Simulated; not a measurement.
# Which axis? Three views of In₅AgSe₈

In₅AgSe₈, tetragonal, space group P4̄2m (No. 111), with a = 5.837 Å and c = 11.954 Å. Cell and atoms were relaxed with r²SCAN.

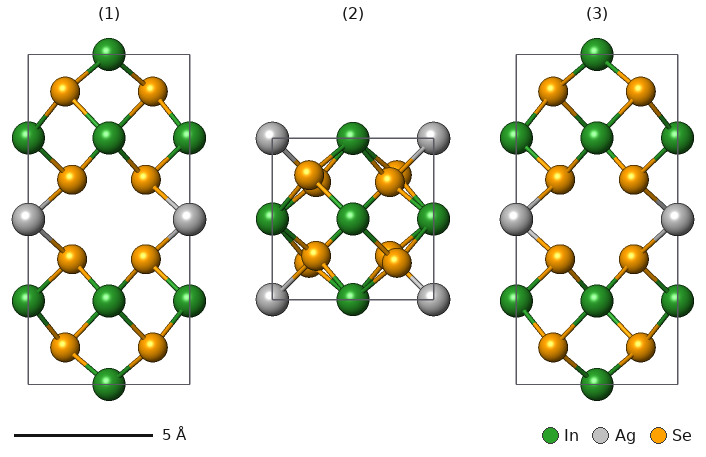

**Which panel looks down c?** Panel (2). Down c the outline of a tetragonal cell is a square, 5.84 Å on a side. The other two show rectangles of 5.84 by 11.95 Å.

The run (cell relaxation, r2SCAN, In5AgSe8, 14 atoms, k-mesh 6×6×4, cutoff 500 eV) took 5.6 min on 8 threads of Arm Neoverse V1, shared host.
